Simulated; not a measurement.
# ScHCl: a trial structure relaxed

Aim: relax ScHCl from this start, LiBeP type (P4/nmm, No. 129), and see where it ends.

Program: an electronic-structure code. Level of theory: DFT PBE, scalar-relativistic, plane waves, PAW. These are calculated values, not measurements.

### Step 1. The structure to begin with

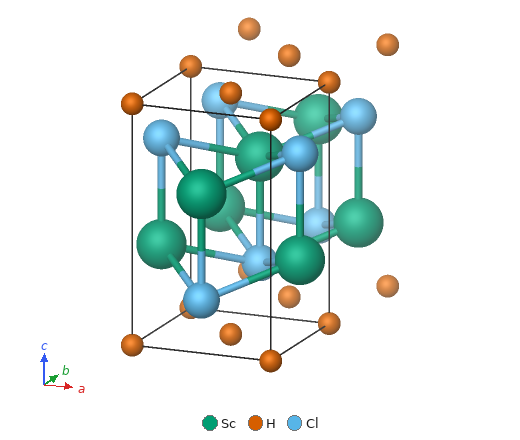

The starting structure, seen slightly off an axis (scandium teal, hydrogen orange, chlorine blue). 1×2×1 cells are drawn. Atoms on the faces are drawn again on the opposite ones.

Structure file:

```xyz
6
Lattice="3.9601 0.0000 0.0000 0.0000 3.9601 0.0000 0.0000 0.0000 6.6042" Properties=species:S:1:pos:R:3 pbc="T T T"
Sc    1.9801    0.0000    4.3522
Sc    0.0000    1.9801    2.2520
H     0.0000    0.0000    0.0000
H     1.9801    1.9801    0.0000
Cl    1.9801    0.0000    1.4463
Cl    0.0000    1.9801    5.1579
```

This is candidate A: LiBeP type (P4/nmm, No. 129).

### Step 2. Quick check of gap, pressure and forces (candidate A)

input.yaml reads:

```yaml
crystal:
  lattice:
    - [3.9601069731, 0.0, 0.0]
    - [0.0, 3.9601069731, 0.0]
    - [0.0, 0.0, 6.6041927734]
  atoms:
    - { symbol: Sc, position: [0.5, 0.0, 0.659] }
    - { symbol: Sc, position: [0.0, 0.5, 0.341] }
    - { symbol: H, position: [0.0, 0.0, 0.0] }
    - { symbol: H, position: [0.5, 0.5, 0.0] }
    - { symbol: Cl, position: [0.5, 0.0, 0.219] }
    - { symbol: Cl, position: [0.0, 0.5, 0.781] }
basis:
  ecutwfc: 420
kpoints:
  mp_grid: { grid: [4, 4, 4] }
hamiltonian:
  xc: pbe
scf:
  occupations: { method: gaussian, width: 0.1 }
  lower_state_search: "off"
output:
  forces: true
  stress: true
  eigenvalues: true
```

The run is started by

```bash
$ dft run input.yaml --threads 1 --pin off --max-ram 2560MiB --backend cpu --events-out ev --progress --plain --runs-dir out
```

Output (excerpt; [...] marks lines left out):

```text
Warning: RAYON_NUM_THREADS=1 ignored (pool sized by the plan → 1); use --threads N
[...]
Pseudopotentials: kind: paw
Pseudopotential: Sc, paw, valence charge 11, recommended cutoff 420 eV (normal), Sc.paw
Pseudopotential: H, paw, valence charge 1, recommended cutoff 420 eV (normal), H.paw
Pseudopotential: Cl, paw, valence charge 7, recommended cutoff 420 eV (normal), Cl.paw
Functional definition: PBE
[...]
Crystal: 6 atoms, lattice volume = 103.570 Å³
Basis set: ecut = 420 eV, 2047 PW (Γ), exchange–correlation on 54×54×90 points (8 copies of the dense FFT grid, shifted against one another)
Bands: 25, of which v1, the nominal top of the filled ones, is band 19 counted from 1 (18 counted from 0)
Symmetry: 16 space group operations
[...]
SCF converged after 8 iterations
Free energy (F): -6462.431506 eV
[...]
E sigma→0 (E₀):  -6462.418969 eV
Entropy (-TS):   -0.025073 eV (-4.179 meV/atom)
Fermi energy:    7.423020 eV
[...]
--- Forces (eV/Å), atoms counted from 1 ---
  atom   1  Sc     0.00000000     0.00000000     0.77421049
  atom   2  Sc     0.00000000     0.00000000    -0.77421049
  atom   3  H      0.00000000     0.00000000     0.00000000
  atom   4  H      0.00000000     0.00000000     0.00000000
  atom   5  Cl     0.00000000     0.00000000     2.00214005
  atom   6  Cl     0.00000000     0.00000000    -2.00214005
[...]
--- Stress (GPa, compression-positive) ---
       -6.751563       0.000000       0.000000
        0.000000      -6.751563       0.000000
        0.000000       0.000000      -9.708055
  P = ⅓ Tr σ = -7.7371 GPa (-77.371 kbar)
--- Band table (eV; the first three rows and the last of 18) ---
[... band rows left out ...]
[...]
```

It took 3.2 s on 1 thread of Arm Neoverse V2, shared host; peak memory 0.34 GiB.

Read-out: pressure -7.7 GPa, largest force 2.00 eV/Å, gap on this mesh none (metal). Stress or forces are large, so a loose relaxation on a coarse mesh comes first.

(Continued in part 2 of 4.)
